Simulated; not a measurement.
# CH2Li (doublet): one geometry, many settings at scale of all distances = 1.118

Aim: run CH2Li (doublet) at one geometry under a spread of methods and options, and see what each costs and gives.

Method: the settings change from run to run; program: unnamed code, Gaussian basis.

35 further runs of the same task are left out: 19 for a known fault of the program, 13 that didn't finish, 3 set aside as unsound or not needed.

## 1. The geometry

The geometry derives from a PBE0/def2-TZVP stationary point (not a proven minimum). All distances are scaled together.

4 atoms, charge 0, spin multiplicity 2.

Atoms are counted from 1 here; the program's logs count them from 0.

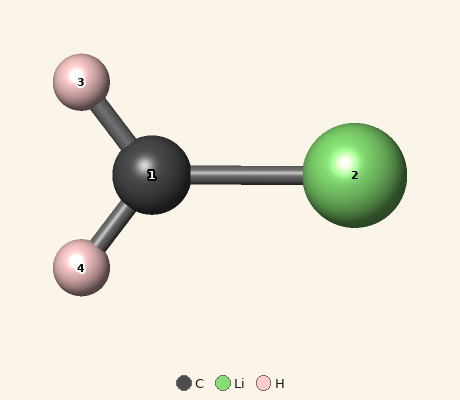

The geometry (carbon dark grey, lithium green, hydrogen pink); atoms are numbered from 1 in the order of the file.

## 2. CISDT/6-31G

in.yaml

```yaml
crystal:
  periodic: [false, false, false]
  atoms:
    - {symbol: C, position_ang: [0.000000, 0.000000, 0.635036]}
    - {symbol: Li, position_ang: [0.000000, 0.000000, -1.499243]}
    - {symbol: H, position_ang: [0.000000, 0.979547, 1.378567]}
    - {symbol: H, position_ang: [0.000000, -0.979547, 1.378567]}
basis:
  gaussian: {orbitals: 6-31G}
magnetization: {spin_polarized: false, initial_magnetization: 1}
correlation: {active_space: {ras: {orbitals: [3, 1, 16], electrons: 7, max_holes: 3, max_particles: 3}, fixed_orbitals: true}}
scf: {lower_state_search: off}
output: {forces: true}
```

On the command line:

```
$ dft run in.yaml --threads 1 --pin off --events-out ev --progress --plain --max-ram 2393MiB
```

Output:

```text
Functional definition: HF
  name "HF"
  cite "Fock, Z. Phys. 61, 126 (1930) doi:10.1007/BF01340294"
  parent pbe
  exchange = exact_x
  correlation = 0
these checks for a lower state are left out or cut short: starts, cluster_reference, orbital_swaps, neighbouring_geometries, increment
317 factors; integrals over basis functions are off by at most 2.9e-4 eV
mean field evaluation 1: about -1260.5922 eV, gradient 1.6e1 eV
mean field evaluation 2: about -1260.6015 eV, gradient 1.6e1 eV
mean field evaluation 4: about -1261.2295 eV, gradient 6.9e0 eV
mean field evaluation 8: about -1261.4474 eV, gradient 6.1e-2 eV
mean field -1261.44695370 eV, -46.3573205090 hartree, gradient 5.3e-6 eV, S^2 0.750000; 0 other end points of the search recorded, 0 dependent functions left out
reference -1261.44695370 eV, -46.3573205090 hartree; 6, 5 occupied and 16, 17 virtual orbitals, 317 factors
state -1264.28579558 eV, -46.4616460238 hartree
the calculation of the forces begins
mean field evaluation 16: about -1261.4470 eV, gradient 5.3e-6 eV
Total energy: -1264.28579558 eV, -46.4616460238 hartree
Atom 0 at     0.000000     0.000000     0.635036 Å, force     0.000000    -0.000000     2.108403 eV/Å
Atom 1 at     0.000000     0.000000    -1.499243 Å, force    -0.000000     0.000000     1.029363 eV/Å
Atom 2 at     0.000000     0.979547     1.378567 Å, force    -0.000000    -2.004318    -1.568883 eV/Å
Atom 3 at     0.000000    -0.979547     1.378567 Å, force    -0.000000     2.004318    -1.568883 eV/Å
Dipole moment:     0.000000     0.000000    -1.175934 e Å
Checks for a lower state left out: starts, cluster_reference, orbital_swaps, neighbouring_geometries, increment
```

It took 1.3 s on 1 thread of Arm Neoverse V2, shared host.

From the report: 25,447 determinants.

## 3. CCSD/6-31G

in.yaml

```yaml
crystal:
  periodic: [false, false, false]
  atoms:
    - {symbol: C, position_ang: [0.000000, 0.000000, 0.635036]}
    - {symbol: Li, position_ang: [0.000000, 0.000000, -1.499243]}
    - {symbol: H, position_ang: [0.000000, 0.979547, 1.378567]}
    - {symbol: H, position_ang: [0.000000, -0.979547, 1.378567]}
basis:
  gaussian: {orbitals: 6-31G}
magnetization: {spin_polarized: true, initial_magnetization: 1}
hamiltonian: {xc: {name: r2SCAN}}
correlation: {method: ccsd, electrons: valence}
```

The command is unchanged.

Output, cut to the lines that bear on the results:

```text
Functional definition: r2SCAN
  name "r2SCAN"
  cite "Furness, Kaplan, Ning, Perdew & Sun, J. Phys. Chem. Lett. 11, 8208 (2020) doi:10.1021/acs.jpclett.0c02405"
  cite "Furness, Kaplan, Ning, Perdew & Sun, J. Phys. Chem. Lett. 11, 9248 (2020) doi:10.1021/acs.jpclett.0c03077"
  parent r2scan
[...]
317 factors; integrals over basis functions are off by at most 2.9e-4 eV
[...]
mean field -1269.90812467 eV, -46.6682628069 hartree, gradient 4.3e-6 eV, S^2 0.756787; 1 other end points of the search recorded, 0 dependent functions left out
1 core orbitals not correlated: weight in the atoms' cores, before any rotation towards them, 1.000 or more for the frozen orbitals, at most 0.000 for the correlated occupied ones
reference -1261.41622825 eV, -46.3561913696 hartree; 5, 4 occupied and 16, 17 virtual orbitals, 317 factors
second order -2.40469328 eV of doubles, -0.06376253 eV of singles
cycle   1  -2.70999160 eV  change   -2.4e-1 eV  update   5.4e-2
[...]
cycle  13  -2.90132498 eV  change    1.6e-6 eV  update   6.5e-6
Total energy: -1264.31755323 eV, -46.4628130961 hartree
```

Wall time 2.3 s (1 thread of Arm Neoverse V2, shared host).

From the report: ⟨S²⟩ of the determinant 0.757 (pure doublet: 0.75); correlation -2.9013 eV; T1 0.012; largest double amplitude 0.05. The orbitals are Kohn-Sham ones, so correlation energy and T1 don't compare with those on Hartree-Fock orbitals.

## 4. CCSD(T) on ROHF/def2-mTZVP

in.yaml, as its differences from that of step 3:

```diff
@@ -8,5 +8,4 @@
 basis:
-  gaussian: {orbitals: 6-31G}
-magnetization: {spin_polarized: true, initial_magnetization: 1}
-hamiltonian: {xc: {name: r2SCAN}}
-correlation: {method: ccsd, electrons: valence}
+  gaussian: {orbitals: def2-mTZVP}
+magnetization: {spin_polarized: false, initial_magnetization: 1}
+correlation: {method: ccsd_t, electrons: outside_noble_gas}
```

The command is unchanged.

Output, cut to the lines that bear on the results:

```text
Functional definition: HF
  name "HF"
  cite "Fock, Z. Phys. 61, 126 (1930) doi:10.1007/BF01340294"
  parent pbe
[...]
348 factors; integrals over basis functions are off by at most 9.8e-4 eV
[...]
mean field -1262.10358661 eV, -46.3814513235 hartree, gradient 4.5e-6 eV, S^2 0.750000; 4 other end points of the search recorded, 0 dependent functions left out
[...]
determinant -1262.10358661 eV, -46.3814513235 hartree, with singles and doubles -1266.13967699 eV, -46.5297749093 hartree
determinant -1260.23525404 eV, -46.3127913678 hartree, with singles and doubles -1263.88420846 eV, -46.4468879696 hartree
determinant -1259.15218272 eV, -46.2729892311 hartree, with singles and doubles -1263.28678121 eV, -46.4249329229 hartree
2 core orbitals not correlated: weight in the atoms' cores, before any rotation towards them, 1.000 or more for the frozen orbitals, at most 0.000 for the correlated occupied ones
reference -1262.10358661 eV, -46.3814513235 hartree; 4, 3 occupied and 27, 28 virtual orbitals, 348 factors
second order -3.43247576 eV of doubles, -0.05747485 eV of singles
cycle   1  -4.02227720 eV  change   -6.1e-2 eV  update   2.0e-2
[...]
cycle  10  -4.03423568 eV  change    1.8e-6 eV  update   5.2e-6
perturbative correction -0.12576728 eV, -0.0046218621 hartree
Total energy: -1266.26358957 eV, -46.5343286125 hartree
```

Wall time 0.69 s (1 thread of Arm Neoverse V2, shared host).

From the report: correlation -4.1600 eV; T1 0.022; largest double amplitude 0.04.

## 5. HF/def2-mTZVP

in.yaml, as its differences from that of step 4:

```diff
@@ -10,2 +10,4 @@
 magnetization: {spin_polarized: false, initial_magnetization: 1}
-correlation: {method: ccsd_t, electrons: outside_noble_gas}
+hamiltonian: {xc: hf}
+scf: {lower_state_search: off}
+output: {orbitals: {seedname: orbitals}}
```

Same command.

Output:

```text
Functional definition: HF
  name "HF"
  cite "Fock, Z. Phys. 61, 126 (1930) doi:10.1007/BF01340294"
  parent pbe
  exchange = exact_x
  correlation = 0
these checks for a lower state are left out or cut short: stability, starts, cluster_reference, orbital_swaps, neighbouring_geometries, increment
348 factors; integrals over basis functions are off by at most 9.8e-4 eV
mean field evaluation 1: about -1260.9401 eV, gradient 1.9e1 eV
mean field evaluation 2: about -1260.9411 eV, gradient 1.9e1 eV
mean field evaluation 4: about -1261.8604 eV, gradient 7.6e0 eV
mean field evaluation 8: about -1262.1037 eV, gradient 3.7e-2 eV
mean field -1262.10358661 eV, -46.3814513235 hartree, gradient 4.5e-6 eV, S^2 0.750000; 0 other end points of the search recorded, 0 dependent functions left out
reference -1262.10358661 eV, -46.3814513235 hartree; 6, 5 occupied and 27, 28 virtual orbitals, 348 factors
Total energy: -1262.10358661 eV, -46.3814513235 hartree
Checks for a lower state left out: stability, starts, cluster_reference, orbital_swaps, neighbouring_geometries, increment
```

It took 0.12 s on 1 thread of Arm Neoverse V2, shared host.

## 6. CCSD/6-31G

in.yaml, as its differences from that of step 5:

```diff
@@ -8,6 +8,6 @@
 basis:
-  gaussian: {orbitals: def2-mTZVP}
+  gaussian: {orbitals: 6-31G}
 magnetization: {spin_polarized: false, initial_magnetization: 1}
-hamiltonian: {xc: hf}
-scf: {lower_state_search: off}
-output: {orbitals: {seedname: orbitals}}
+hamiltonian: {xc: {name: B3LYP}}
+correlation: {method: ccsd, electrons: valence}
+output: {forces: true}
```

The command is unchanged.

Output, cut to the lines that bear on the results:

```text
Functional definition: B3LYP
  name "B3LYP"
  cite "Stephens, Devlin, Chabalowski & Frisch, J. Phys. Chem. 98, 11623 (1994) doi:10.1021/j100096a001"
  cite "Becke, Phys. Rev. A 38, 3098 (1988) doi:10.1103/PhysRevA.38.3098"
  cite "Lee, Yang & Parr, Phys. Rev. B 37, 785 (1988) doi:10.1103/PhysRevB.37.785"
  cite "Vosko, Wilk & Nusair, Can. J. Phys. 58, 1200 (1980) doi:10.1139/p80-159"
[...]
317 factors; integrals over basis functions are off by at most 2.9e-4 eV
[...]
mean field -1271.02151737 eV, -46.7091792342 hartree, gradient 3.6e-6 eV, S^2 0.750000; 2 other end points of the search recorded, 0 dependent functions left out
[...]
1 core orbitals not correlated: weight in the atoms' cores, before any rotation towards them, 1.000 or more for the frozen orbitals, at most 0.000 for the correlated occupied ones
reference -1261.29341548 eV, -46.3516780834 hartree; 5, 4 occupied and 16, 17 virtual orbitals, 317 factors
second order -2.46215884 eV of doubles, -0.13267073 eV of singles
cycle   1  -2.82100418 eV  change   -2.3e-1 eV  update   5.5e-2
[...]
cycle  16  -3.01770429 eV  change    4.4e-7 eV  update   5.7e-7
[...]
Total energy: -1264.31111977 eV, -46.4625766708 hartree
Atom 0 at     0.000000     0.000000     0.635036 Å, force     0.000000     0.000000     2.076372 eV/Å
Atom 1 at     0.000000     0.000000    -1.499243 Å, force    -0.000000    -0.000000     1.042127 eV/Å
Atom 2 at     0.000000     0.979547     1.378567 Å, force     0.000000    -1.991477    -1.559249 eV/Å
Atom 3 at     0.000000    -0.979547     1.378567 Å, force     0.000000     1.991477    -1.559249 eV/Å
Dipole moment:     0.000000     0.000000    -1.181861 e Å
```

Run time: 2 s. Hardware: 1 thread of Arm Neoverse V2, shared host.

From the report: correlation -3.0177 eV; T1 0.020; largest double amplitude 0.05. The orbitals are Kohn-Sham ones, so correlation energy and T1 don't compare with those on Hartree-Fock orbitals.

## 7. CCSD(T) on UHF/6-31G*

in.yaml

```yaml
crystal:
  periodic: [false, false, false]
  atoms:
    - {symbol: C, position_ang: [0.000000, 0.000000, 0.635036]}
    - {symbol: Li, position_ang: [0.000000, 0.000000, -1.499243]}
    - {symbol: H, position_ang: [0.000000, 0.979547, 1.378567]}
    - {symbol: H, position_ang: [0.000000, -0.979547, 1.378567]}
basis:
  gaussian: {orbitals: "6-31G*", fitting: {mean_field: def2-universal-jkfit}}
magnetization: {spin_polarized: true, initial_magnetization: 1}
correlation: {method: ccsd_t, electrons: outside_noble_gas}
accuracy: high
scf: {lower_state_search: full}
```

Launched as before.

Output, cut to the lines that bear on the results:

```text
Functional definition: HF
  name "HF"
  cite "Fock, Z. Phys. 61, 126 (1930) doi:10.1007/BF01340294"
  parent pbe
[...]
162 factors; integrals over basis functions are off by at most 2.9e-1 eV
[...]
mean field -1261.81987332 eV, -46.3710250524 hartree, gradient 1.0e-8 eV, S^2 0.768224; 9 other end points of the search recorded, 0 dependent functions left out
determinant -1261.81987332 eV, -46.3710250524 hartree, with singles and doubles -1265.66144369 eV, -46.5122001594 hartree
determinant -1259.91792239 eV, -46.3011296447 hartree, with singles and doubles -1263.50038038 eV, -46.4327825476 hartree
determinant -1259.39825192 eV, -46.2820321072 hartree, with singles and doubles -1263.31980809 eV, -46.4261466382 hartree
determinant -1258.90925941 eV, -46.2640619638 hartree, with singles and doubles -1262.80587733 eV, -46.4072600311 hartree
determinant -1258.48987460 eV, -46.2486498565 hartree, with singles and doubles -1262.08802307 eV, -46.3808793737 hartree
determinant -1261.81987332 eV, -46.3710250524 hartree, with singles and doubles -1265.66093343 eV, -46.5121814077 hartree
determinant -1259.91792239 eV, -46.3011296447 hartree, with singles and doubles -1263.50166260 eV, -46.4328296685 hartree
determinant -1259.39825192 eV, -46.2820321072 hartree, with singles and doubles -1263.36884126 eV, -46.4279485742 hartree
2 core orbitals not correlated: weight in the atoms' cores, before any rotation towards them, 1.000 or more for the frozen orbitals, at most 0.000 for the correlated occupied ones
reference -1261.81987332 eV, -46.3710250524 hartree; 4, 3 occupied and 28, 29 virtual orbitals, 162 factors
second order -3.27098348 eV of doubles, -0.00000000 eV of singles
cycle   1  -3.84135430 eV  change   -2.9e-4 eV  update   1.2e-3
[...]
cycle  21  -3.84186232 eV  change  -4.9e-10 eV  update  4.1e-10
perturbative correction -0.10635482 eV, -0.0039084675 hartree
Total energy: -1265.76809046 eV, -46.5161193561 hartree
```

Run time: 1 s. Hardware: 1 thread of Arm Neoverse V2, shared host.

From the report: ⟨S²⟩ of the determinant 0.768 (pure doublet: 0.75); correlation -3.9482 eV; T1 0.022; largest double amplitude 0.05.

## 8. CASSCF(1,2)/6-31G

in.yaml

```yaml
crystal:
  periodic: [false, false, false]
  atoms:
    - {symbol: C, position_ang: [0.000000, 0.000000, 0.635036]}
    - {symbol: Li, position_ang: [0.000000, 0.000000, -1.499243]}
    - {symbol: H, position_ang: [0.000000, 0.979547, 1.378567]}
    - {symbol: H, position_ang: [0.000000, -0.979547, 1.378567]}
basis:
  gaussian: {orbitals: 6-31G}
magnetization: {spin_polarized: false, initial_magnetization: 1}
correlation: {active_space: {window: {electrons: 1, orbitals: 2}}}
accuracy: high
scf: {lower_state_search: light}
```

The command is unchanged.

Output:

```text
Functional definition: HF
  name "HF"
  cite "Fock, Z. Phys. 61, 126 (1930) doi:10.1007/BF01340294"
  parent pbe
  exchange = exact_x
  correlation = 0
530 factors; integrals over basis functions are off by at most 3.0e-9 eV
mean field evaluation 1: about -1260.5922 eV, gradient 1.6e1 eV
mean field evaluation 2: about -1260.6015 eV, gradient 1.6e1 eV
mean field evaluation 4: about -1261.2295 eV, gradient 6.9e0 eV
mean field evaluation 8: about -1261.4475 eV, gradient 6.1e-2 eV
mean field evaluation 16: about -1257.7061 eV, gradient 2.0e1 eV
mean field evaluation 32: about -1261.4390 eV, gradient 6.3e-1 eV
mean field -1261.44697261 eV, -46.3573212040 hartree, gradient 5.4e-8 eV, S^2 0.750000; 3 other end points of the search recorded, 0 dependent functions left out
reference -1261.44697261 eV, -46.3573212040 hartree; 6, 5 occupied and 16, 17 virtual orbitals, 530 factors
state -1261.44697261 eV, -46.3573212040 hartree
Total energy: -1261.44697261 eV, -46.3573212040 hartree
```

It took 0.24 s on 1 thread of Arm Neoverse V2, shared host.

From the report: 2 determinants; active occupations 1.00, 0.00. With so small a space the active step adds no correlation: the energy is the mean field's.

## 9. NEVPT2(1,3)/6-31G

in.yaml, as its differences from that of step 8:

```diff
@@ -10,4 +10,2 @@
 magnetization: {spin_polarized: false, initial_magnetization: 1}
-correlation: {active_space: {window: {electrons: 1, orbitals: 2}}}
-accuracy: high
-scf: {lower_state_search: light}
+correlation: {method: sc_nevpt2, electrons: outside_noble_gas, active_space: {window: {electrons: 1, orbitals: 3}}}
```

Same command.

Output, cut to the lines that bear on the results:

```text
Functional definition: HF
  name "HF"
  cite "Fock, Z. Phys. 61, 126 (1930) doi:10.1007/BF01340294"
  parent pbe
[...]
317 factors; integrals over basis functions are off by at most 2.9e-4 eV
[...]
mean field -1261.44695370 eV, -46.3573205090 hartree, gradient 5.3e-6 eV, S^2 0.750000; 3 other end points of the search recorded, 0 dependent functions left out
reference -1261.44695370 eV, -46.3573205090 hartree; 6, 5 occupied and 16, 17 virtual orbitals, 317 factors
state -1261.44695370 eV, -46.3573205090 hartree
state -1261.44695370 eV, -46.3573205090 hartree; corrected -1263.79573291 eV, -46.4436365530 hartree
WARN: 2 active orbitals are nearly empty or full. The corrections depend on them more than the energy does, and are more stable in an active space without them
Total energy: -1263.79573291 eV, -46.4436365530 hartree
```

Wall time 0.21 s (1 thread of Arm Neoverse V2, shared host).

From the report: 1 determinant; active occupations 1.00, 0.00, 0.00. The report marks this result as in doubt.

## 10. CCSD on ROHF/6-31G

in.yaml, as its differences from that of step 9:

```diff
@@ -10,2 +10,2 @@
 magnetization: {spin_polarized: false, initial_magnetization: 1}
-correlation: {method: sc_nevpt2, electrons: outside_noble_gas, active_space: {window: {electrons: 1, orbitals: 3}}}
+correlation: {method: ccsd, electrons: outside_noble_gas}
```

Launched as before.

Output, cut to the lines that bear on the results:

```text
Functional definition: HF
  name "HF"
  cite "Fock, Z. Phys. 61, 126 (1930) doi:10.1007/BF01340294"
  parent pbe
[...]
317 factors; integrals over basis functions are off by at most 2.9e-4 eV
[...]
mean field -1261.44695370 eV, -46.3573205090 hartree, gradient 5.3e-6 eV, S^2 0.750000; 5 other end points of the search recorded, 0 dependent functions left out
[...]
determinant -1261.44695370 eV, -46.3573205090 hartree, with singles and doubles -1264.32842051 eV, -46.4632124613 hartree
determinant -1259.53305315 eV, -46.2869859610 hartree, with singles and doubles -1262.12141719 eV, -46.3821065852 hartree
determinant -1258.42519304 eV, -46.2462728529 hartree, with singles and doubles -1261.49958810 eV, -46.3592547876 hartree
determinant -1258.10309950 eV, -46.2344361337 hartree, with singles and doubles -1260.70716131 eV, -46.3301336403 hartree
2 core orbitals not correlated: weight in the atoms' cores, before any rotation towards them, 1.000 or more for the frozen orbitals, at most 0.000 for the correlated occupied ones
reference -1261.44695370 eV, -46.3573205090 hartree; 4, 3 occupied and 16, 17 virtual orbitals, 317 factors
second order -2.30959975 eV of doubles, -0.02998596 eV of singles
cycle   1  -2.88208025 eV  change   -6.1e-4 eV  update   1.6e-3
[...]
cycle   9  -2.88320738 eV  change    6.7e-7 eV  update   3.1e-6
Total energy: -1264.33016108 eV, -46.4632764259 hartree
```

It took 0.45 s on 1 thread of Arm Neoverse V2, shared host.

From the report: correlation -2.8832 eV; T1 0.031; largest double amplitude 0.06.

## 11. All runs side by side

Where basis and cores are those of an earlier FCI/6-31G run (-1264.4097 eV), and the state is the same kind, the miss against it is given. † marks a result that the program doubts.

| level | correlated | functions | energy (eV) | from FCI (meV) | time |
| --- | --- | --- | --- | --- | --- |
| CISDT/6-31G | outside noble gas | 22 | -1264.2858 | 123.9 | 1.3 s |
| CCSD/6-31G (on r2SCAN orbitals) | valence | 22 | -1264.3176 |  | 2.3 s |
| CCSD(T) on ROHF/def2-mTZVP | outside noble gas | 33 | -1266.2636 |  | 0.69 s |
| HF/def2-mTZVP |  | 33 | -1262.1036 |  | 0.12 s |
| CCSD/6-31G (on B3LYP orbitals) | valence | 22 | -1264.3111 |  | 2 s |
| CCSD(T) on UHF/6-31G* | outside noble gas | 34 | -1265.7681 |  | 1 s |
| CASSCF(1,2)/6-31G |  | 22 | -1261.4470 | 2962.7 | 0.24 s |
| NEVPT2(1,3)/6-31G † | outside noble gas | 22 | -1263.7957 | 614.0 | 0.21 s |
| CCSD on ROHF/6-31G | outside noble gas | 22 | -1264.3302 | 79.5 | 0.45 s |

## 12. Outcome

| quantity | value |
| --- | --- |
| runs | 9 |
| quickest | HF/def2-mTZVP, 0.12 s |
| slowest | CCSD/6-31G (on r2SCAN orbitals), 2.3 s |

**Reading.** Total energies in different bases, with other cores or another treatment of relativity can't be set against each other. CCSD/6-31G (on r2SCAN orbitals) took 19 times as long as HF/def2-mTZVP; the jobs differ in more than the method. Among the correlated runs with a miss given, it spans +80 to +614 meV. Hartree-Fock, CASSCF and CASCI lack dynamic correlation by design.
